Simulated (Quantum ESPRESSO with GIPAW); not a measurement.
# 15N lines in one cell of Al3B5N8: counting B neighbours

One ordered cell of 16 atoms, built on the structure of AlN, with part of the sites taken by another element. Each N has 4 neighbours, n of them B and the rest Al. The table gives each site's shielding less the mean over all N atoms of the cell; the macroscopic shape term cancels in that difference. The pure end compounds are not shown. GIPAW with PBEsol and plane-wave PAW files from pslibrary 1.0.0 recipes (Al n, N n, B n), cutoffs 55 and 333 Ry, a 4×4×4 mesh in every shielding run (Quantum ESPRESSO with GIPAW, a patched development version), without spin-orbit coupling. Atoms and cell are relaxed in pw.x beforehand, with a coarser mesh. The cell was built from an entry of the Crystallography Open Database, taken as a prototype, and need not be a stable phase.

The cell as used in the shielding run:

```xyz
16
Lattice="5.5664 0.0000 0.0000 -2.7832 4.8207 0.0000 0.0000 0.0000 4.5315" Properties=species:S:1:pos:R:3 pbc="T T T"
Al   -1.3861    4.0204    0.0000
Al    2.7832    1.6005    0.0000
Al    1.3861    4.0204    0.0000
N     1.2481    0.8863    3.8685
N     0.0000    3.0481    3.8685
N     4.3183    0.8863    3.8685
N     2.7832    3.2138    3.8331
N     0.0000    1.6069    1.6547
N    -1.3809    4.0234    1.8626
N     2.7832    1.5946    1.8626
N     1.3809    4.0234    1.8626
B     1.3560    0.8240    2.3178
B     0.0000    3.1727    2.3178
B     4.2104    0.8240    2.3178
B     2.7832    3.2138    2.3435
B     0.0000    1.6069   -0.0763
```

```csv
atom,like atoms,mean bond (Å),n,"σ_iso − mean, N (ppm)"
7,1,1.691,1,23.1
4,3,1.687,2,?
9,3,1.730,3,-7.6
8,1,1.708,4,-3.2
```

**Task.** Fit σ_iso − mean, N against x, the number n of B neighbours; judge whether a straight line is enough, and predict the withheld row (x = 2).

1. The 3 known rows give Σx = 8, Σy = 12.3, Σx² = 26 and Σxy = -12.5.

2. Slope b = (nΣxy − ΣxΣy)/(nΣx² − (Σx)²) = -9.7071 and intercept a = (Σy − bΣx)/n = 29.9857 ppm.

3. Residuals y − a − bx, in the order of the table: +2.8, -8.5, +5.6 ppm; r.m.s. 6.1 ppm, R² = 0.798. The line accounts for 80 % of the variance, but single rows lie well off it, so it is a rough guide only.

4. At x = 2, inside the fitted range, the line gives 10.6 ppm.

5. The run gives 1.0 ppm. The line misses by +9.6 ppm; that is within twice the r.m.s. of the fit. The rows are not monotonic, which a line can't follow.

On the line each B in place of Al lowers the shielding by 9.7 ppm within this cell. As a check without any fit, the differences weighted by the numbers of like atoms sum to zero, which fixes the withheld value up to rounding.

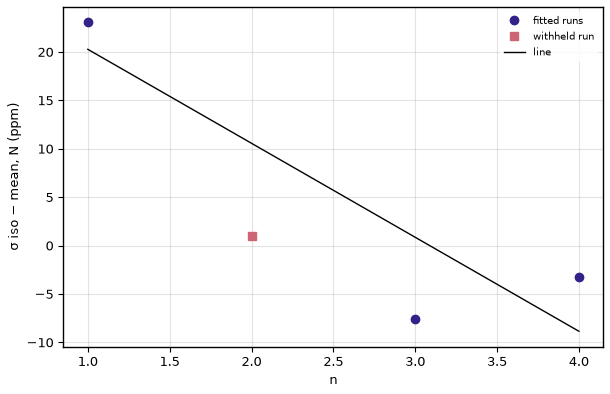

σ_iso − mean, N against n.

Measured cost of this study's runs, whether or not they are used above (PBEsol, Al3B5N8, 16 atoms, cutoff 55 Ry), all on 4 MPI ranks of Arm Neoverse V1, shared host:

| program | run | k-mesh | wall time |
| --- | --- | --- | --- |
| Quantum ESPRESSO's pw.x | cell relaxation | 2×2×3 | 2.6 min |
| Quantum ESPRESSO's pw.x | SCF | 4×4×4 | 43 s |
| Quantum ESPRESSO's gipaw.x | NMR shieldings | 4×4×4 | 6.8 min |

Each time is that of one step. Some steps read the files of earlier runs, which need not all be listed here.

[Logs are printed without paths, hosts, clocks, repeated set-up lines and the standing remarks that a program may print on its own settings, such as how far it seeks lower states.]

[Hosts, paths, dates, database ids (printed as entryN), source tags and the programs' standing remarks are cut or masked in the printed files.]

[This study's Quantum ESPRESSO runs used a patched development version (8.0dev).]
